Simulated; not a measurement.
# Monolayer Sc2CCl2: surface electronic structure, part 2 of 3

How far below the vacuum do the levels of monolayer Sc2CCl2 lie, and where along the normal do they sit?

DFT, PBEsol, plane-wave PAW, default files, scalar-relativistic.

So far, ionisation potential, upper face (eV): step 3 (relaxation) 5.87.

## Step 4: Layer-resolved bands, DOS and potential

The main run: bands along the zone's path, the projected DOS and the planar potential.

Contents of input.yaml:

```yaml
crystal:
  lattice:
    - [3.3757879766, 0.0, 0.0]
    - [-1.6878939883, 2.9235181456, 0.0]
    - [0.0, 0.0, 20.7910385691]
  atoms:
    - { symbol: Cl, position: [0.3333333333, 0.6666666667, 0.6382289832] }
    - { symbol: Sc, position: [0.6666666667, 0.3333333333, 0.5586671552] }
    - { symbol: C, position: [0.0, 0.0, 0.5] }
    - { symbol: Sc, position: [0.3333333333, 0.6666666667, 0.4413328448] }
    - { symbol: Cl, position: [0.6666666667, 0.3333333333, 0.3617710168] }
kpoints:
  mp_grid: { grid: [12, 12, 1] }
scf:
  occupations: { method: fermi_dirac, width: 0.02 }
  n_extra_bands: 8
hamiltonian:
  xc: pbesol
  pseudopotentials: { kind: paw }
output:
  forces: true
  write_potential: true
  volumetric_format: []
  efg: { contact_densities: true }
  dos:
    projected: true
    de: 0.05
    e_range: [-30, 12]
    method: { smearing: { sigma: 0.12, scheme: gaussian } }
  eigenstates:
    kpoints:
      - [0.33333333, 0.33333333, 0.0]
      - [0.31666667, 0.31666667, 0.0]
      - [0.3, 0.3, 0.0]
      - [0.28333333, 0.28333333, 0.0]
      - [0.26666667, 0.26666667, 0.0]
      - [0.25, 0.25, 0.0]
      # [... 40 more points ...]
      - [0.36666667, 0.26666667, 0.0]
      - [0.35, 0.3, 0.0]
    e_range: [-8.0, 6.0]
    unfold:
      supercell_matrix: [[1, 0, 0], [0, 1, 0], [0, 0, 1]]
      layers:
        axis: 3
        edges: [0.168342, 0.445158, 0.470417, 0.529583, 0.554842, 0.831658]
```

Run with:

```sh
$ dft run input.yaml --threads 2 --pin off --max-ram 4096MiB --backend cpu --events-out ev --progress --plain --runs-dir out
```

Numbers of over 12 decimals in the logs are rounded to 6 here.

The log of the run:

```text
[...]
Crystal: 5 atoms, lattice volume = 205.190 Å³
Basis set: ecut = 420 eV, 4053 PW (Γ), exchange–correlation on 48×48×288 points (8 copies of the dense FFT grid, shifted against one another)
Bands: 28, of which v1, the nominal top of the filled ones, is band 20 counted from 1 (19 counted from 0)
Symmetry: 12 space group operations
[...]
k-points: 19 of 144
[...]
SCF iter   1: F=—  HF=-6599.075142 eV  |F-HF|=—  |Δ(HF+E_count)|=         —  Δρ=3.64e-3  dr2=8.62e-2  ethr=1.77e-3  ⟨swp⟩=7.2  Hψ=2639  notcnv=0  defer=1
[...]
SCF iter   9: F=-6599.058940 eV  HF=-6599.058940 eV  |F-HF|=4.81e-9  |Δ(HF+E_count)|=   1.15e-7  Δρ=1.72e-6  dr2=6.43e-9  ethr=2.50e-10  ⟨swp⟩=17.8  Hψ=4331  notcnv=0
SCF 1 converged in 9 iterations: F = -6599.058940 eV  dr2 = 6.43e-9
[...]
NSCF: frozen V_eff on 48 k-points
[...]
SCF converged after 9 iterations
Free energy (F): -6599.058940 eV
[...]
Internal energy: -6599.058940 eV  (E = F + TS)
E sigma→0 (E₀):  -6599.058940 eV
Fermi energy:    0.285692 eV
[...]
--- Forces (eV/Å), atoms counted from 1 ---
  atom   1  Cl     0.00000000     0.00000000     0.05782540
  atom   2  Sc    -0.00000000    -0.00000000     0.07744776
  atom   3  C     -0.00000000     0.00000000     0.00000000
  atom   4  Sc     0.00000000     0.00000000    -0.07744776
  atom   5  Cl    -0.00000000    -0.00000000    -0.05782540
  max |Σ_I F_I| component: 9.25e-18 eV/Å
--- PAW observables at the nuclei: V_zz in 10²¹ V/m², potentials from the cell's mean, atoms counted from 1 ---
  atom   1  Cl V_zz =    +1.466137   η = 0.0000   by run symmetry: allowed
            electrostatic potential = -1768.688099 V   contact ρ = 24017.675242 e/Å³
  atom   2  Sc V_zz =    +0.154275   η = 0.0000   by run symmetry: allowed
            electrostatic potential = -2360.241610 V   contact ρ = 48426.993720 e/Å³
  atom   3  C  V_zz =    +0.066340   η = 0.0000   by run symmetry: allowed
            electrostatic potential = -408.281729 V   contact ρ = 862.230210 e/Å³
  atom   4  Sc V_zz =    +0.154275   η = 0.0000   by run symmetry: allowed
            electrostatic potential = -2360.241610 V   contact ρ = 48426.993720 e/Å³
  atom   5  Cl V_zz =    +1.466137   η = 0.0000   by run symmetry: allowed
            electrostatic potential = -1768.688099 V   contact ρ = 24017.675242 e/Å³
--- Band table (eV; the first three rows and the last of 19) ---
  k-point 0: bands = [... 16 lower, -2.3398, -1.0928, -0.0859, -0.0859, 2.4353, 2.4353, 2.6506, 3.9097, ... 4 higher]
  k-point 1: bands = [... 16 lower, -2.3838, -1.0443, -0.3398, -0.1516, 2.2895, 2.5592, 2.7317, 3.8169, ... 4 higher]
  k-point 2: bands = [... 16 lower, -2.5033, -1.0026, -0.8124, -0.2771, 1.8855, 2.8775, 2.9514, 3.7650, ... 4 higher]
  k-point 18: bands = [... 16 lower, -3.6322, -1.6583, -1.6583, -0.7222, 2.9370, 3.3105, 3.3105, 4.3293, ... 4 higher]
```

The job ended after 9.2 s (2 threads of Arm Neoverse V2, shared host; peak memory 0.54 GiB; 18 s of CPU time).

This step gave:

| Item | Value |
| --- | --- |
| free energy | -6599.0589 eV |
| Fermi energy | 0.2857 eV |
| gap on the k-mesh | 0.7495 eV |
| zero of energy | valence-band maximum |
| share of occupied states in no projected shell | 0.0043 of the occupied states in the window |
| ionisation potential, upper face | 5.876 eV |
| upper vacuum level less the lowest empty level (Kohn–Sham affinity) | 5.127 eV |
| ionisation potential, lower face | 5.876 eV |

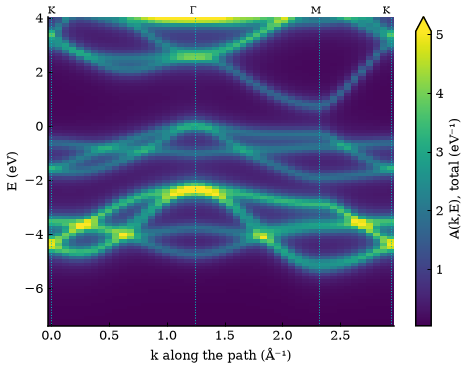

A(k,E), total over k along the path and E. Zero: valence-band maximum.

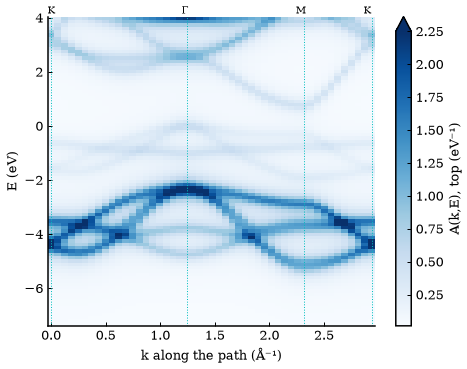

A(k,E), top over k along the path and E. Zero: valence-band maximum.

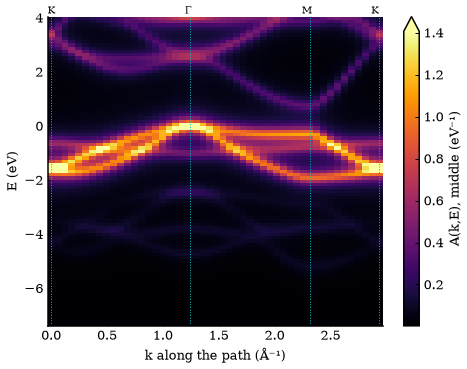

A(k,E), middle over k along the path and E. Zero: valence-band maximum.

Peaks of A(k,E) at the labelled points: for each region the eleven nearest the zero at most, each over 6 % of that point's highest, and the highest may be left out; weight and spread sum the levels within three half widths or 0.3 eV, so near peaks share levels. Peaks of the spectral function, the first 40 of 59 rows:

| point | weight on | E (eV) | A (1/eV) | weight near the peak | rms spread of levels (eV) |
| --- | --- | --- | --- | --- | --- |
| K | total | -4.33 | 4.944 | 4 | 0.118 |
| K | total | -3.55 | 3.603 | 2 | 0 |
| K | total | -1.57 | 3.331 | 2 | 0 |
| K | total | -0.65 | 1.783 | 1 | 0 |
| K | total | 3.39 | 3.721 | 3 | 0.176 |
| K | top | -4.33 | 2.374 | 1.931 | 0.118 |
| K | top | -3.55 | 1.697 | 0.949 | 0 |
| K | top | -1.57 | 0.328 | 0.177 | 0 |
| K | top | -0.65 | 0.292 | 0.162 | 0 |
| K | top | 3.07 | 0.733 | 0.822 | 0.182 |
| K | top | 3.39 | 0.975 | 0.822 | 0.182 |
| K | middle | -1.57 | 2.092 | 1.299 | 0 |
| K | middle | -0.65 | 0.599 | 0.317 | 0 |
| K | middle | 3.39 | 0.697 | 0.511 | 0.153 |
| Γ | total | -4.75 | 1.717 | 1 | 0 |
| Γ | total | -3.79 | 1.807 | 1 | 0 |
| Γ | total | -2.35 | 5.166 | 4 | 0.102 |
| Γ | total | -1.01 | 1.891 | 1 | 0 |
| Γ | total | -0.01 | 3.34 | 2 | 0 |
| Γ | total | 2.55 | 4.148 | 3 | 0.101 |
| Γ | total | 4.03 | 7.64 | 5 | 0.049 |
| Γ | top | -4.75 | 0.719 | 0.418 | 0 |
| Γ | top | -3.79 | 0.829 | 0.464 | 0 |
| Γ | top | -2.33 | 2.385 | 1.855 | 0.102 |
| Γ | top | -1.01 | 0.475 | 0.236 | 0 |
| Γ | top | -0.01 | 0.57 | 0.326 | 0 |
| Γ | top | 2.55 | 1.149 | 0.843 | 0.104 |
| Γ | top | 4.03 | 2.322 | 1.523 | 0.049 |
| Γ | middle | -4.75 | 0.099 | 0.056 | 0 |
| Γ | middle | -3.79 | 0.111 | 0.06 | 0 |
| Γ | middle | -2.45 | 0.234 | 0.136 | 0.043 |
| Γ | middle | -1.01 | 0.453 | 0.242 | 0 |
| Γ | middle | -0.01 | 1.591 | 0.986 | 0 |
| Γ | middle | 2.55 | 0.679 | 0.506 | 0.105 |
| Γ | middle | 4.05 | 0.872 | 0.575 | 0.056 |
| M | total | -5.13 | 2.562 | 2 | 0.109 |
| M | total | -3.67 | 2.947 | 2 | 0.089 |
| M | total | -2.89 | 3.42 | 2 | 0.032 |
| M | total | -1.91 | 1.86 | 1 | 0 |
| M | total | -0.77 | 1.976 | 2 | 0.236 |

The DOS has structure finer than the step of the table below, so its rows give means over 2 eV, whole bins alone (the curve runs from -28.8 to 3.80 eV). Peaks (eV: height): total -26.7: 29.6, -15.0: 8.75, -3.7: 8.48, -0.8: 7.70; Cl 3p -4.7: 3.87, -3.7: 7.00, -2.9: 4.42; Sc 3d -0.8: 2.58, 1.9: 1.74, 2.6: 2.10, 3.4: 1.92; C 2p -1.7: 1.68, -0.8: 4.17; C 2s -7.9: 2.30.

* holds the states left over by the projection beside any projected weight of its own. The DOS by E, zero at the valence-band maximum; means over each step; 7 of 9 lines; values in states/eV/cell:

| E (eV) | total | Cl 3p | Sc 3d | C 2p | C 2s | Sc 4s | Sc 4p* |
| --- | --- | --- | --- | --- | --- | --- | --- |
| -26 | 5.73 | 0.0201 | 0.0122 | 0.0369 | 0.0108 | 0.0137 | 0 |
| -24 | 0 | 0 | 0 | 0 | 0 | 0 | 0 |
| -22 | 0 | 0 | 0 | 0 | 0 | 0 | 0 |
| -20 | 0 | 0 | 0 | 0 | 0 | 0 | 0 |
| -18 | 0 | 0 | 0 | 0 | 0 | 0 | 0 |
| -16 | 1.35 | 0.00593 | 0.0440 | 0.00129 | 6.4e-5 | 0.0934 | 0.0111 |
| -14 | 0.654 | 0.00203 | 0.0327 | 4.0e-4 | 3.6e-5 | 0.00908 | 0.00451 |
| -12 | 0 | 0 | 0 | 0 | 0 | 0 | 0 |
| -10 | 0.00147 | 3.6e-5 | 3.1e-5 | 0 | 8.0e-4 | 4.9e-4 | 3.3e-5 |
| -8 | 0.999 | 0.0107 | 0.163 | 0.00481 | 0.639 | 0.146 | 0.0256 |
| -6 | 0.202 | 0.164 | 0.0198 | 0.00487 | 7.4e-4 | 0.0107 | 0.00183 |
| -4 | 4.47 | 3.72 | 0.405 | 0.104 | 0.0326 | 0.117 | 0.0527 |
| -2 | 2.40 | 1.30 | 0.429 | 0.576 | 0.00578 | 0.0429 | 0.0429 |
| 0 | 2.00 | 0.162 | 0.742 | 1.03 | 6.4e-4 | 0.0197 | 0.0410 |
| 2 | 1.37 | 0.0836 | 1.19 | 0.0553 | 3.1e-4 | 0.00259 | 0.0357 |

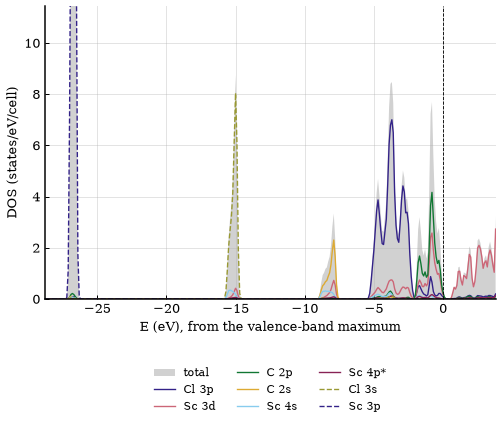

DOS, plotted against E. The peaks of deep states run off the scale.

Simulated valence spectra by photon energy, shown to 13 eV, since a deeper line would dwarf them at some energies; the 100 % can be that line's tail at the edge; this run's widths, added to any smearing of the DOS itself: Gaussian 0.15 eV, Lorentzian 0.05 eV plus 0.05 an eV of depth. The intensity by binding energy, zero at the valence-band maximum; values in % of the maximum within 13 eV:

| binding energy (eV) | 21.2 eV | 150 eV | 600 eV | 1486.7 eV | 5414.7 eV |
| --- | --- | --- | --- | --- | --- |
| -1 | 0.744 | 0.743 | 0.687 | 0.741 | 0.930 |
| 0 | 12.0 | 8.34 | 4.17 | 3.33 | 2.93 |
| 1 | 66.3 | 44.5 | 20.1 | 15.4 | 14.2 |
| 2 | 17.1 | 13.0 | 9.82 | 9.22 | 9.09 |
| 3 | 63.4 | 63.3 | 62.9 | 61.5 | 56.2 |
| 4 | 78.7 | 78.4 | 77.9 | 77.7 | 77.6 |
| 5 | 33.7 | 34.0 | 33.9 | 33.6 | 33.0 |
| 6 | 2.35 | 3.00 | 3.09 | 3.32 | 4.04 |
| 7 | 0.908 | 2.85 | 2.70 | 3.07 | 4.45 |
| 8 | - | 21.7 | 17.2 | 18.9 | 27.7 |
| 9 | - | 4.53 | 4.51 | 5.70 | 10.2 |
| 10 | - | 1.32 | 1.69 | 2.36 | 4.55 |
| 11 | - | 1.10 | 1.69 | 2.58 | 5.51 |
| 12 | - | 1.31 | 2.23 | 3.68 | 8.55 |

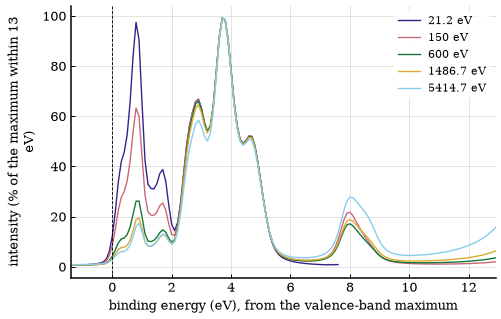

Intensity against binding energy.

Maxima picked by a test of local sharpness, so broad peaks and shoulders can be missing; peaks within 0.45 eV of a curve's cut are left out. Valence peaks, by row:

```csv
photon energy (eV),binding energy (eV),height (% of the maximum within 13 eV),main shell,its share (%)
21.2,4.628,52.44,Cl 3p,86.28
21.2,3.728,100,Cl 3p,86.54
21.2,2.878,67.2,Cl 3p,87.9
21.2,1.678,39.1,C 2p,51.04
21.2,0.8284,98.76,C 2p,52.25
150,26.73,150.6,Sc 3p,99.32
150,15.08,36.33,Cl 3s,91.34
150,7.978,21.93,C 2s,65.83
150,4.628,52.53,Cl 3p,84.85
150,3.728,100,Cl 3p,85.24
150,2.878,67.09,Cl 3p,86.71
150,1.678,25.63,Sc 3d,45.78
150,0.8284,64.48,Sc 3d,63.54
600,26.73,280.2,Sc 3p,99.65
600,15.08,68.6,Cl 3s,96.47
600,7.978,17.25,C 2s,76.69
600,4.678,52.18,Cl 3p,92.58
600,3.728,100,Cl 3p,92.27
600,2.878,66.39,Cl 3p,94.87
600,1.728,14.78,Cl 3p,63.16
600,0.8784,27.15,Cl 3p,42.7
1487,26.73,340.3,Sc 3p,99.61
1487,15.08,133.3,Cl 3s,97.86
1487,7.978,18.91,C 2s,76.94
1487,4.628,51.88,Cl 3p,91.65
1487,3.728,100,Cl 3p,90.93
1487,2.878,64.74,Cl 3p,95.87
1487,1.728,12.92,Cl 3p,71.17
1487,0.8784,20.07,Cl 3p,56.91
5415,26.73,384.8,Sc 3p,99.29
5415,15.08,366.4,Cl 3s,98.6
5415,8.028,27.9,C 2s,67.24
5415,4.628,51.11,Cl 3p,82
5415,3.728,100,Cl 3p,80.15
5415,2.878,58.53,Cl 3p,93.46
5415,1.728,13.14,Cl 3p,61.7
5415,0.8784,17.68,Cl 3p,56.96
```

The planar mean, electrostatic potential oscillates, so the rows of the table below give means over windows of 1.73 Å about each position, cut where the curve ends. Its maxima inside the range that stand out by 2 % of the span (Å: eV): 8.2: -2.98, 10.0: -4.52, 10.8: -4.52, 12.6: -2.98. Its minima: 7.7: -7.08, 9.1: -11.1, 10.4: -6.14, 11.7: -11.1, 13.1: -7.08.

From the valence-band maximum. The planar mean, electrostatic potential by z; means over each step:

| z (Å) | planar mean, electrostatic potential (eV) |
| --- | --- |
| 0.86 | 5.88 |
| 2.59 | 5.88 |
| 4.32 | 5.87 |
| 6.05 | 4.84 |
| 7.78 | -4.71 |
| 9.51 | -7.53 |
| 11.24 | -7.53 |
| 12.97 | -4.81 |
| 14.70 | 4.73 |
| 16.43 | 5.87 |
| 18.16 | 5.88 |
| 19.89 | 5.88 |

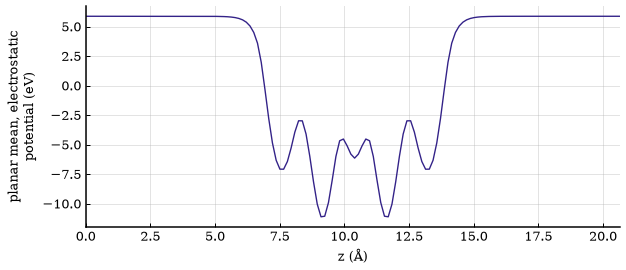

Planar mean, electrostatic potential against z.

The intensity has structure finer than the step of the table below, so its rows give means over 2 eV, whole bins alone (the curve runs from -28.8 to 1.40 eV). Peaks (eV: height): Cl K-beta -3.7: 100.0; Cl K-beta, E along x -2.9: 94.4; Cl K-beta, E along y -2.9: 94.4; Cl K-beta, E along z -3.8: 155; Cl L2,3 -15.1: 99.9.

Shapes are the site's partial DOS without matrix elements, which overweights lines from ligand s bands. Intensity against emission energy less the core level's binding energy, zero at the valence-band maximum; means over each step; 7 of 10 lines; values in % of the unpolarised maximum:

```
emission energy less the core level's binding energy (eV)  Cl K-beta  Cl K-beta, E along x  Cl K-beta, E along y  Cl K-beta, E along z  Cl L2,3  Sc L-alpha     C K
                                                      -26      0.336                 0.316                 0.316                 0.377    0.416       0.458   0.756
                                                      -24      0.152                 0.148                 0.148                 0.160    0.334       0.114   0.110
                                                      -22      0.141                 0.139                 0.139                 0.144    0.521      0.0924  0.0416
                                                      -20      0.166                 0.165                 0.165                 0.169     1.05       0.128  0.0270
                                                      -18      0.219                 0.217                 0.217                 0.221     3.30       0.284  0.0250
                                                      -16      0.377                 0.372                 0.372                 0.385     43.3        2.56  0.0598
                                                      -14      0.471                 0.461                 0.461                 0.491     32.5        2.32  0.0506
                                                      -12      0.624                 0.622                 0.622                 0.628     2.73       0.466  0.0391
                                                      -10       1.14                  1.12                  1.12                  1.18     1.03        1.17  0.0728
                                                       -8       2.74                  2.76                  2.76                  2.70    0.846        9.68   0.256
                                                       -6       16.1                  18.5                  18.5                  11.3    0.412        4.35   0.539
                                                       -4       82.5                  73.7                  73.7                   100     2.00        26.2    4.28
                                                       -2       38.7                  45.7                  45.7                  24.8    0.388        34.8    27.4
                                                        0       7.16                  6.78                  6.78                  7.91    0.275        41.0    37.9
```

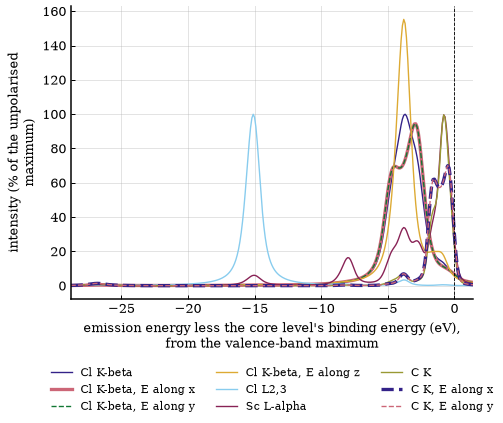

Intensity against emission energy less the core level's binding energy.

Window up to 3.8 eV. Shell moments, by row:

| element | shell | occupied states an atom | centre of occupied part (eV) | rms width of occupied part (eV) | centre up to the window's top (eV) | rms width up to the window's top (eV) |
| --- | --- | --- | --- | --- | --- | --- |
| Cl | 3s | 1.863 | -14.84 | 2.107 | -14.8 | 2.278 |
| Cl | 3p | 5.383 | -3.666 | 1.808 | -3.51 | 2.039 |
| Sc | 4s | 0.4534 | -8.415 | 5.795 | -8.167 | 5.973 |
| Sc | 3p | 5.888 | -26.72 | 0.1465 | -26.72 | 0.1465 |
| Sc | 4p* | 0.1777 | -4.312 | 4.133 | -2.452 | 4.713 |
| Sc | 3d | 1.776 | -3.231 | 3.946 | -0.2023 | 4.018 |
| C | 2s | 1.385 | -8.228 | 2.821 | -8.216 | 2.845 |
| C | 2p | 3.528 | -1.752 | 3.913 | -1.563 | 3.926 |

Shapes are the site's partial DOS without matrix elements, which overweights lines from ligand s bands. Emission peaks, by row:

```
                line  energy (eV)  height (%)
           Cl K-beta       -3.728         100
Cl K-beta, E along x       -4.478       69.68
Cl K-beta, E along x       -2.928       94.59
Cl K-beta, E along y       -4.478       69.68
Cl K-beta, E along y       -2.928       94.59
Cl K-beta, E along z       -3.778       155.4
             Cl L2,3       -15.08         100
          Sc L-alpha       -15.03       6.101
          Sc L-alpha       -7.978       16.45
          Sc L-alpha       -3.778       33.97
          Sc L-alpha       -2.828       26.25
          Sc L-alpha      -0.7784         100
                 C K       -3.878       6.743
                 C K      -0.7784         100
      C K, E along x       -3.828       6.996
      C K, E along x       -1.528       62.36
      C K, E along x      -0.4784       70.12
      C K, E along y       -3.828       6.996
      C K, E along y       -1.528       62.36
      C K, E along y      -0.4784       70.12
      C K, E along z      -0.8284       175.5
```

The broadened DOS, unweighted empty DOS by E, zero at the valence-band maximum; read off at these points:

| E (eV) | broadened DOS, unweighted empty DOS (states/eV/cell) |
| --- | --- |
| -0.95 | 0 |
| -0.65 | 0 |
| -0.35 | 0 |
| -0.05 | 2.4e-4 |
| 0.05 | 0.00107 |
| 0.35 | 0.0319 |
| 0.65 | 0.232 |
| 0.95 | 0.648 |
| 1.25 | 0.928 |
| 1.55 | 1.06 |
| 1.85 | 1.38 |
| 2.25 | 1.29 |
| 2.55 | 1.80 |
| 2.65 | 1.88 |
| 2.85 | 1.80 |
| 3.15 | 1.74 |

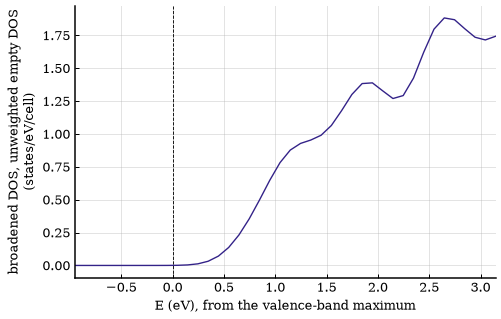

Broadened DOS, unweighted empty DOS, plotted against E.

The spectra weight each projected shell by its atomic cross section (Dirac–Hartree–Slater) and angular factor, for unpolarised light with the analyser at 54.7° from the beam. Broadening, on top of any smearing of the DOS itself: a Gaussian of 0.15 eV and a Lorentzian of 0.05 eV plus 0.05 times the binding energy (full widths), Fermi edge at 20 K. Each atom is damped by exp[−depth/(λ cos θ)], θ = 0° from the normal, λ from the universal curve. Curves are cut 10 eV under the photon energy, above any shell that the free atom's threshold puts out of reach, or at the lower edge of the window: 7.7 eV at 21.2 eV, 28.8 eV at 150 eV, 28.8 eV at 600 eV, 28.8 eV at 1486.7 eV and 28.8 eV at 5414.7 eV. A star in tables and legends marks shells that hold the states left over by the projection (0.4 % of the filled ones), a stand-in for orbitals that the files don't project on. Dipole terms alone, which is rough above 3 keV; no background, satellites or final-state effects.

How the area divides among the shells (%):

```csv
shell,21.2 eV,150 eV,600 eV,1486.7 eV,5414.7 eV
Cl 3s,0.0,8.1,11.3,18.1,35.9
Cl 3p,61.4,26.7,20.2,16.1,10.2
Sc 4s,0.1,0.3,0.4,0.7,1.6
Sc 3p,0.0,48.9,63.6,62.5,50.5
Sc 3d,19.2,10.9,2.2,0.8,0.2
C 2s,0.1,3.0,1.9,1.7,1.6
C 2p,19.1,2.1,0.4,0.1,0.0
```

(Continued in part 3 of 3.)

[Logs are printed without paths, hosts, clocks, repeated set-up lines and the standing remarks that a program may print on its own settings, such as how far it seeks lower states.]

[Hosts, paths, dates, database ids (printed as entryN), source tags and the programs' standing remarks are cut or masked in the printed files.]

[Maps of the electrostatic potential energy from the program leave out the sawtooth potential of an applied field or a dipole correction, so their vacuum need not be flat; work functions include it.]
